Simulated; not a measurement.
# The vacancy V_Cl in ThCl4 (I4_1/amd) at charge +1

One charge state (+1) of a vacancy in ThCl4 (I4_1/amd), run in a cell of 40 host atoms with 1 Cl taken out.

Method: plane-wave PAW DFT, PBEsol; relaxation and single points of a defect supercell at fixed charge in a uniform background.

## Step 1: Starting point

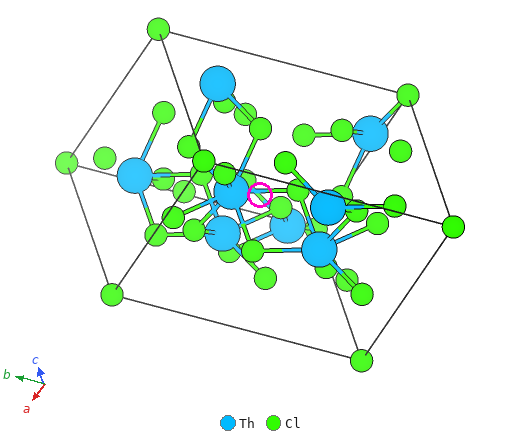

The starting structure, seen from a free direction (thorium blue, chlorine green). A ring marks the centre wherever it is empty. Bonds to atoms that aren't drawn are left out. Some periodic images of atoms are drawn too.

The cell holds 39 atoms: 8 Th and 31 Cl. Cell: a = 11.295 Å, b = 11.295 Å, c = 11.947 Å, α = 58.1°, β = 58.1°, γ = 63.9°. It derives from ThCl4 (space group I4_1/amd). Nearest the centre at fractional (0.621, 0.306, 0.694): Th7 at 2.71 Å, Th4 at 2.89 Å, Cl35 at 3.13 Å, Cl23 at 3.16 Å, Cl18 at 3.46 Å, Cl29 at 3.46 Å, Cl38 at 3.61 Å, Cl15 at 3.61 Å. The cell carries charge +1.

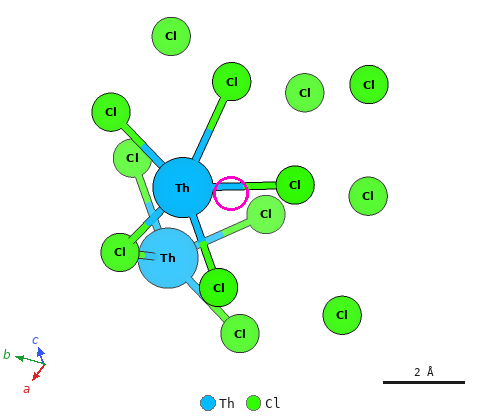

The atoms within 5 Å of the centre. A ring marks the centre wherever it is empty. Bonds to atoms that aren't drawn are left out.

The host's dielectric constants go in as inputs: (4.06, 4.06, 3.65) for the electrons alone, (11.69, 11.69, 6.61) with the ions, from a response run on this crystal (DFPT, PBEsol) at that run's own cell.

The cell's shortest repeat is 11.3 Å.

## Step 2: Relaxing the atoms, PBEsol

Each atom starts 0.08 Å or so off its site in a random direction: a symmetric start keeps its symmetry, and would miss off-centre moves and Jahn–Teller distortions. Forces are taken at the zone centre alone. The cell holds 1 electron fewer than the neutral one, with a uniform background that keeps it neutral on the whole.

File qp1.relax/input.yaml:

```yaml
crystal:
  lattice:
    - [0.0, 8.44763865, 7.49706721]
    - [8.44763865, 0.0, 7.49706721]
    - [8.44763865, 8.44763865, 0.0]
  atoms:
    - { symbol: Th, position: [0.125, 0.625, 0.875] }
    - { symbol: Th, position: [0.375, 0.875, 0.125] }
    - { symbol: Th, position: [0.625, 0.125, 0.375] }
    - { symbol: Th, position: [0.875, 0.375, 0.625] }
    - { symbol: Th, position: [0.0, 0.0, 0.0] }
    - { symbol: Th, position: [0.25, 0.25, 0.25] }
    - { symbol: Th, position: [0.5, 0.5, 0.5] }
    - { symbol: Th, position: [0.75, 0.75, 0.75] }
    - { symbol: Cl, position: [0.12067919, 0.80618994, 0.19381006] }
    - { symbol: Cl, position: [0.37067919, 0.05618994, 0.44381006] }
    - { symbol: Cl, position: [0.87067919, 0.55618994, 0.94381006] }
    - { symbol: Cl, position: [0.24567919, 0.43118994, 0.75432081] }
    - { symbol: Cl, position: [0.49567919, 0.68118994, 0.00432081] }
    - { symbol: Cl, position: [0.74567919, 0.93118994, 0.25432081] }
    - { symbol: Cl, position: [0.99567919, 0.18118994, 0.50432081] }
    - { symbol: Cl, position: [0.12932081, 0.44381006, 0.37067919] }
    - { symbol: Cl, position: [0.37932081, 0.69381006, 0.62067919] }
    - { symbol: Cl, position: [0.62932081, 0.94381006, 0.87067919] }
    - { symbol: Cl, position: [0.87932081, 0.19381006, 0.12067919] }
    - { symbol: Cl, position: [0.00432081, 0.81881006, 0.68118994] }
    - { symbol: Cl, position: [0.25432081, 0.06881006, 0.93118994] }
    - { symbol: Cl, position: [0.50432081, 0.31881006, 0.18118994] }
    - { symbol: Cl, position: [0.75432081, 0.56881006, 0.43118994] }
    - { symbol: Cl, position: [0.06881006, 0.25432081, 0.74567919] }
    - { symbol: Cl, position: [0.31881006, 0.50432081, 0.99567919] }
    - { symbol: Cl, position: [0.56881006, 0.75432081, 0.24567919] }
    - { symbol: Cl, position: [0.81881006, 0.00432081, 0.49567919] }
    - { symbol: Cl, position: [0.19381006, 0.87932081, 0.80618994] }
    - { symbol: Cl, position: [0.44381006, 0.12932081, 0.05618994] }
    - { symbol: Cl, position: [0.69381006, 0.37932081, 0.30618994] }
    - { symbol: Cl, position: [0.94381006, 0.62932081, 0.55618994] }
    - { symbol: Cl, position: [0.05618994, 0.37067919, 0.12932081] }
    - { symbol: Cl, position: [0.30618994, 0.62067919, 0.37932081] }
    - { symbol: Cl, position: [0.55618994, 0.87067919, 0.62932081] }
    - { symbol: Cl, position: [0.80618994, 0.12067919, 0.87932081] }
    - { symbol: Cl, position: [0.18118994, 0.99567919, 0.31881006] }
    - { symbol: Cl, position: [0.43118994, 0.24567919, 0.56881006] }
    - { symbol: Cl, position: [0.68118994, 0.49567919, 0.81881006] }
    - { symbol: Cl, position: [0.93118994, 0.74567919, 0.06881006] }
  host:
    repeats: [1, 1, 1]
    atoms:
      - { symbol: Th, position: [0.125, 0.625, 0.875] }
      - { symbol: Th, position: [0.375, 0.875, 0.125] }
      # ... 38 more atoms of the perfect host
total_charge: 1
basis:
  ecutwfc: 420
  xc_grid: 2
hamiltonian:
  xc: pbesol
kpoints:
  mp_grid: { grid: [1, 1, 1] }
scf:
  occupations: { method: fixed }
  max_iter: 60
output:
  forces: true
  charged_corrections:
    epsilon: [4.06, 4.06, 3.65]
    static_epsilon: [11.69, 11.69, 6.61]
    defect_position: [0.620679, 0.30619, 0.69381]
relax:
  f_tol: 0.03
  max_steps: 80
  random_displacement: { amplitude: 0.08, seed: 7002 }
checkpoint:
  write: "../qp1.relax.run"
  compress: false
  write_wavefunctions: true
  write_every: 100000
```

Run with:

```bash
dft run input.yaml --threads 4 --pin off --max-ram 7536MiB --backend cpu --events-out ev --progress --plain --runs-dir out
```

Numbers of over 12 decimals in the logs are rounded to 6 here.

The program printed:

```text
[... repeated set-up lines and file paths are left out, and long positions are rounded to six places ...]
Engine: dft, aarch64-unknown-linux-gnu
Pseudopotentials: kind: paw
Pseudopotential: Th, paw, valence charge 12, recommended cutoff 420 eV (normal), Th.paw
Pseudopotential: Cl, paw, valence charge 7, recommended cutoff 420 eV (normal), Cl.paw
Functional definition: PBEsol
  exchange = pbesol_x
  correlation = pbesol_c
Crystal: 39 atoms, lattice volume = 1070.020 Å³
Basis set: ecut = 420 eV, 20853 PW (Γ), exchange–correlation on 160×160×160 points (8 copies of the dense FFT grid, shifted against one another)
Bands: 195, of which v1, the nominal top of the filled ones, is band 156 counted from 1 (155 counted from 0)
Symmetry: 1 space group operations
k-points: 1
Non-local potential: Th, projectors of the file, l = 0: 3, l = 1: 2, l = 2: 2, l = 3: 3
Non-local potential: Cl, projectors of the file, l = 0: 2, l = 1: 2, l = 2: 2
PAW form: soft (Blöchl's): semilocal exchange-correlation on the pseudo side does not see the compensation charge
PAW frozen core: Th, regenerated for the run's functional, and the local potential with it (the file was generated under x = pbe(κ = 0.804, μ = 0.219515), c = pbe(β = 0.066725))
PAW frozen core: Cl, regenerated for the run's functional, and the local potential with it (the file was generated under x = pbe(κ = 0.804, μ = 0.219515), c = pbe(β = 0.066725))
PAW one-centre angular grid: Th, 590 points (default); XC on 64 Gauss nodes
PAW one-centre angular grid: Cl, 110 points (default); XC on 64 Gauss nodes
Initial density: superposition of atomic densities (neutral atoms scaled as one to the charged cell's electrons: chi_scale 0, normalization atom), corrected by the library's trained network
Initial wavefunctions: pseudopotential atomic-orbital guess
Functional: x = pbesol(κ = 0.804, μ = 0.123457), c = pbesol(β = 0.046)
SCF iter   1: F=—  HF=-137422.882522 eV  |F-HF|=—  |Δ(HF+E_count)|=         —  Δρ=4.97e-3  dr2=4.63e-1  ethr=1.77e-3  ⟨swp⟩=6.0  Hψ=602  notcnv=0  defer=35
preconditioner: auto → Resta (q_TF=auto, 2.222 Å⁻¹)  ε∞=4.6  [insulator: Δε(μ)=2.776 eV  Ē_g=10.253 eV  n_scr=188 (ndim 8)  ℏωp=19.5 eV  f_vac=0.076  ε∞_Penn≈4.6]
SCF iter   2: F=—  HF=-137422.831752 eV  |F-HF|=—  |Δ(HF+E_count)|=   5.08e-2  Δρ=2.18e-3  dr2=6.11e-2  ethr=1.48e-4  ⟨swp⟩=4.0  Hψ=396  notcnv=0  defer=37
SCF iter   3: F=—  HF=-137422.841851 eV  |F-HF|=—  |Δ(HF+E_count)|=   1.01e-2  Δρ=8.66e-4  dr2=1.36e-2  ethr=1.96e-5  ⟨swp⟩=4.0  Hψ=313  notcnv=0  defer=37
SCF iter   4: F=—  HF=-137422.848787 eV  |F-HF|=—  |Δ(HF+E_count)|=   6.94e-3  Δρ=1.89e-4  dr2=1.18e-3  ethr=4.35e-6  ⟨swp⟩=4.0  Hψ=349  notcnv=0  defer=37
SCF iter   5: F=—  HF=-137422.850504 eV  |F-HF|=—  |Δ(HF+E_count)|=   1.72e-3  Δρ=7.46e-5  dr2=1.48e-4  ethr=3.79e-7  ⟨swp⟩=4.0  Hψ=321  notcnv=0  defer=37
SCF iter   6: F=—  HF=-137422.850809 eV  |F-HF|=—  |Δ(HF+E_count)|=   3.06e-4  Δρ=3.02e-5  dr2=2.31e-5  ethr=4.73e-8  ⟨swp⟩=4.0  Hψ=312  notcnv=0  defer=37
SCF iter   7: F=-137422.850854 eV  HF=-137422.850850 eV  |F-HF|=4.32e-6  |Δ(HF+E_count)|=   4.01e-5  Δρ=1.23e-5  dr2=4.19e-6  ethr=7.21e-9  ⟨swp⟩=4.0  Hψ=657  notcnv=0
SCF 1 converged in 7 iterations: F = -137422.850854 eV  dr2 = 4.19e-6
  greatest PAW one-centre occupation: 0.980 electrons in one spin orbital (limit 2), on the Th atom at site 5 (counted from 0), in its partial waves of l = 0
relax step   1: F+E_penalty+E_count = -137422.85085388 eV  Δ(F+E_penalty+E_count) = +0.000e0 eV  max|allowed force component| = 1.897e0 eV/Å  Δτ_max = 0.0000 Å  (7 SCF iters, dr2 threshold 2.25e-5 eV, accepted)
[... the SCF cycles and remarks between the steps are left out from here to the last step ...]
relax step   2: F+E_penalty+E_count = -137424.07499464 eV  Δ(F+E_penalty+E_count) = -1.224e0 eV  max|allowed force component| = 7.047e-1 eV/Å  Δτ_max = 0.1908 Å  (7 SCF iters, dr2 threshold 1.00e-4 eV, accepted)
relax step   3: F+E_penalty+E_count = -137424.39070519 eV  Δ(F+E_penalty+E_count) = -3.157e-1 eV  max|allowed force component| = 3.733e-1 eV/Å  Δτ_max = 0.1970 Å  (6 SCF iters, dr2 threshold 3.10e-5 eV, accepted)
relax step   4: F+E_penalty+E_count = -137424.49952451 eV  Δ(F+E_penalty+E_count) = -1.088e-1 eV  max|allowed force component| = 1.696e-1 eV/Å  Δτ_max = 0.1964 Å  (6 SCF iters, dr2 threshold 1.92e-5 eV, accepted)
relax step   5: F+E_penalty+E_count = -137424.54624509 eV  Δ(F+E_penalty+E_count) = -4.672e-2 eV  max|allowed force component| = 7.330e-2 eV/Å  Δτ_max = 0.2000 Å  (6 SCF iters, dr2 threshold 5.94e-6 eV, accepted)
relax step   6: F+E_penalty+E_count = -137424.56195059 eV  Δ(F+E_penalty+E_count) = -1.571e-2 eV  max|allowed force component| = 4.051e-2 eV/Å  Δτ_max = 0.2000 Å  (7 SCF iters, dr2 threshold 1.00e-6 eV, accepted)
relax step   7: F+E_penalty+E_count = -137424.56918777 eV  Δ(F+E_penalty+E_count) = -7.237e-3 eV  max|allowed force component| = 1.073e-2 eV/Å  Δτ_max = 0.0885 Å  (7 SCF iters, accepted)
relax step   8: F+E_penalty+E_count = -137424.56953893 eV  Δ(F+E_penalty+E_count) = -3.512e-4 eV  max|allowed force component| = 3.728e-2 eV/Å  Δτ_max = 0.1143 Å  (7 SCF iters, accepted)
SCF iter   1: F=—  HF=-137424.569956 eV  |F-HF|=—  |Δ(HF+E_count)|=         —  Δρ=5.02e-4  dr2=2.33e-3  ethr=6.30e-6  ⟨swp⟩=7.0  Hψ=471  notcnv=0  defer=37
SCF iter   2: F=—  HF=-137424.569635 eV  |F-HF|=—  |Δ(HF+E_count)|=   3.20e-4  Δρ=2.60e-4  dr2=5.84e-4  ethr=7.47e-7  ⟨swp⟩=3.0  Hψ=320  notcnv=0  defer=37
SCF iter   3: F=—  HF=-137424.569575 eV  |F-HF|=—  |Δ(HF+E_count)|=   6.02e-5  Δρ=5.07e-5  dr2=3.51e-5  ethr=1.87e-7  ⟨swp⟩=3.0  Hψ=324  notcnv=0  defer=36
SCF iter   4: F=—  HF=-137424.571096 eV  |F-HF|=—  |Δ(HF+E_count)|=   1.52e-3  Δρ=1.38e-5  dr2=3.77e-6  ethr=1.13e-8  ⟨swp⟩=2.0  Hψ=267  notcnv=0  defer=35
SCF iter   5: F=—  HF=-137424.571097 eV  |F-HF|=—  |Δ(HF+E_count)|=   7.95e-7  Δρ=5.13e-6  dr2=4.51e-7  ethr=1.21e-9  ⟨swp⟩=2.0  Hψ=330  notcnv=0  defer=35
SCF iter   6: F=-137424.571098 eV  HF=-137424.571098 eV  |F-HF|=4.15e-8  |Δ(HF+E_count)|=   4.37e-7  Δρ=1.30e-6  dr2=3.60e-8  ethr=3.21e-11  ⟨swp⟩=4.0  Hψ=659  notcnv=0
SCF 9 converged in 6 iterations: F = -137424.571098 eV  dr2 = 3.60e-8
relax step   9: F+E_penalty+E_count = -137424.57109768 eV  Δ(F+E_penalty+E_count) = -1.559e-3 eV  max|allowed force component| = 1.333e-2 eV/Å  Δτ_max = 0.0308 Å  (6 SCF iters, accepted)
NSCF: frozen V_eff on 1 k-points
the band table was solved once a step of the walk had ended and its energy, with any forces and stress, was formed, with the checks that follow a solve (972 applications of the Hamiltonian). They found nothing against the state; [...]
SCF converged after 6 iterations
Free energy (F): -137424.571098 eV
Harris-Foulkes:  -137424.571098 eV  (|F-HF|=4.15e-8)
Internal energy: -137424.571098 eV  (E = F + TS)
E sigma→0 (E₀):  -137424.571098 eV
Fermi energy:    3.938382 eV
--- Per-component energies (eV) ---
  E_band       = -1293.907283
  E_kinetic    = 6784.095414
  E_local      = -12920.282977  (includes V_loc(G=0)·N_el)
  E_nonlocal   = 2170.130659
  E_hartree    = 4070.458781
  E_xc         = -6367.283643
  E_vxc        = -5175.833900  (∫ρ·V_xc dr)
  E_paw        = -114882.088515  (= ΣΔE_a)
  E_vpaw       = -292.936928  (= ΣTr[D̂ρ^β])
  E_aug_tail   = 0.002913  (compensation charges beyond the density's cutoff)
  E_ewald      = -16283.133755
  E_core_change = 3.530024  (= ΣΔE_core)
  E_smearing   = -0.000000  (= −TS)
  E_closure    = 0.000000  (closes the sum)
  E_deformation_potential = 12.043554  (in the stress; not in F)
  Σ components = -137424.571098   (vs F -137424.571098, Δ=0.00e0)
--- Forces (eV/Å), atoms counted from 1 ---
  atom   1  Th     0.01304077     0.00235130     0.00287850
  atom   2  Th    -0.00619657     0.00734409    -0.00011972
  atom   3  Th    -0.00227120    -0.01323095     0.00095488
  atom   4  Th     0.00010899     0.00324631     0.00009854
  atom   5  Th     0.00478394    -0.00867026    -0.00464755
  atom   6  Th    -0.00300827     0.00698577     0.00566801
  atom   7  Th    -0.00402011    -0.01333549     0.00487779
  atom   8  Th     0.00001192     0.00441194    -0.00787865
  atom   9  Cl     0.00285508     0.00022777    -0.00039974
  atom  10  Cl     0.00843357     0.00245602     0.00184601
  atom  11  Cl     0.00056907    -0.00746154    -0.00448218
  atom  12  Cl    -0.00161952    -0.00194622    -0.00410864
  atom  13  Cl     0.00440336    -0.00034847     0.00061670
  atom  14  Cl    -0.00425039     0.01080298     0.00062848
  atom  15  Cl     0.00101570     0.00004313    -0.00034200
  atom  16  Cl     0.00262375     0.00794324    -0.00107220
  atom  17  Cl     0.00237231     0.00702360    -0.00267559
  atom  18  Cl     0.00457147    -0.00480186    -0.00165874
  atom  19  Cl    -0.00133079     0.01163137     0.00307047
  atom  20  Cl    -0.00202303     0.00759737     0.00542379
  atom  21  Cl     0.00269963     0.00018090     0.00286699
  atom  22  Cl     0.00994115    -0.00612598    -0.00540169
  atom  23  Cl    -0.00248359    -0.00059529     0.00145907
  atom  24  Cl    -0.00146505     0.00582955    -0.00193036
  atom  25  Cl    -0.00826305     0.00397628    -0.00701709
  atom  26  Cl    -0.00158649     0.00311411    -0.00332610
  atom  27  Cl    -0.00498955     0.00046603     0.00138050
  atom  28  Cl    -0.00001721    -0.00538104    -0.00249425
  atom  29  Cl    -0.00506322    -0.00767487    -0.00147895
  atom  30  Cl    -0.00301135     0.00774664    -0.00197584
  atom  31  Cl    -0.00021962     0.00378416     0.00197455
  atom  32  Cl    -0.01168032    -0.00597881     0.00105046
  atom  33  Cl     0.00059196    -0.00468729     0.00014440
  atom  34  Cl     0.00253333    -0.00790135     0.00624337
  atom  35  Cl    -0.00424762     0.00071934     0.00317526
  atom  36  Cl    -0.00014711    -0.00603449    -0.00016881
  atom  37  Cl     0.00045195    -0.00110012    -0.00053543
  atom  38  Cl     0.00462696     0.00032020     0.00238200
  atom  39  Cl     0.00231593    -0.00298721     0.00499959
  max |Σ_I F_I| component: 5.91e-5 eV/Å
--- Charged-cell corrections in eV (Makov–Payne, q = +1.000 e, ε = [11.690, 11.690, 6.610]) ---
  F (periodic)     = -137424.571098  (uncorrected; the corrections below are reported, never added to it)
  E_corr1          = +0.210126  (monopole, q²α_M/2ε̄L, of the cell on which ε is isotropic)
  F Makov-Payne    = -137424.360971  (F + E_corr1; no measured alignment; for a localised charge, not one spread in a band: unchecked)
  no potential alignment in this run, which stands beside a crystal: run the host's input off dft write-host-input, and read the two finished runs by dft place-levels (neither reads a slab, a wire or a sheet, whose cell leaves a vacuum)
--- Band table (eV) ---
  k-point 0: bands = ["-34.1174", "-34.0263", "-34.0018", "-33.9761", [... 187 left out ...] "8.1611", "8.1667", "8.1803", "8.1824"]
--- Relaxed structure (9 steps of the walk, 9 accepted, 0 SCFs on fresh bases) ---
  F+E_penalty+E_count = -137424.57109768 eV   max|allowed force component| = 1.333e-2 eV/Å
  atoms:
    - { symbol: Th, position: [0.119212, 0.627102, 0.877183] }
    - { symbol: Th, position: [0.377908, 0.880216, 0.118676] }
    - { symbol: Th, position: [0.625169, 0.126711, 0.370651] }
    - { symbol: Th, position: [0.912373, 0.380738, 0.618467] }
    - { symbol: Th, position: [-0.002362, -9.714485940690606e-5, -0.000715] }
    - { symbol: Th, position: [0.253020, 0.250790, 0.244648] }
    - { symbol: Th, position: [0.469816, 0.502142, 0.498392] }
    - { symbol: Th, position: [0.751347, 0.758432, 0.744981] }
    - { symbol: Cl, position: [0.114022, 0.815951, 0.193428] }
    - { symbol: Cl, position: [0.363546, 0.068917, 0.450575] }
    - { symbol: Cl, position: [0.869071, 0.559635, 0.940859] }
    - { symbol: Cl, position: [0.234873, 0.429178, 0.757115] }
    - { symbol: Cl, position: [0.494600, 0.690580, -0.006688] }
    - { symbol: Cl, position: [0.741252, 0.934813, 0.248975] }
    - { symbol: Cl, position: [1.003320, 0.186929, 0.505298] }
    - { symbol: Cl, position: [0.128001, 0.463950, 0.346530] }
    - { symbol: Cl, position: [0.363925, 0.698329, 0.612788] }
    - { symbol: Cl, position: [0.630240, 0.951930, 0.866097] }
    - { symbol: Cl, position: [0.877046, 0.198076, 0.114446] }
    - { symbol: Cl, position: [-0.002148, 0.829936, 0.685372] }
    - { symbol: Cl, position: [0.247456, 0.075744, 0.939429] }
    - { symbol: Cl, position: [0.506199, 0.318432, 0.173275] }
    - { symbol: Cl, position: [0.712729, 0.490684, 0.505812] }
    - { symbol: Cl, position: [0.105202, 0.235538, 0.730918] }
    - { symbol: Cl, position: [0.326068, 0.498565, 0.982501] }
    - { symbol: Cl, position: [0.560951, 0.747538, 0.258343] }
    - { symbol: Cl, position: [0.821040, 0.011028, 0.488161] }
    - { symbol: Cl, position: [0.200354, 0.869381, 0.815761] }
    - { symbol: Cl, position: [0.448229, 0.131529, 0.050005] }
    - { symbol: Cl, position: [0.669801, 0.394265, 0.295056] }
    - { symbol: Cl, position: [0.962916, 0.634834, 0.552872] }
    - { symbol: Cl, position: [0.048854, 0.375641, 0.135569] }
    - { symbol: Cl, position: [0.302722, 0.616368, 0.361393] }
    - { symbol: Cl, position: [0.567910, 0.863120, 0.616502] }
    - { symbol: Cl, position: [0.808701, 0.145415, 0.861374] }
    - { symbol: Cl, position: [0.188742, 0.992846, 0.320460] }
    - { symbol: Cl, position: [0.455268, 0.222128, 0.592623] }
    - { symbol: Cl, position: [0.696199, 0.499034, 0.807895] }
    - { symbol: Cl, position: [0.922635, 0.751154, 0.068114] }
```

The job ended after 39 s (4 threads of Arm Neoverse V1, shared host; peak memory 1.1 GiB; 2.5 min of CPU time).

[end of part 1 of 3]

[Logs are printed without paths, hosts, clocks, repeated set-up lines and the standing remarks that a program may print on its own settings, such as how far it seeks lower states.]

[Hosts, paths, dates, database ids (printed as entryN), source tags and the programs' standing remarks are cut or masked in the printed files.]

[A defect's name tells the site on which it was built; relaxed atoms can leave that site.]

[For some hosts the program warned that the k-mesh of the response run may be too coarse for force constants and the static dielectric constant; such warnings are not shown here.]
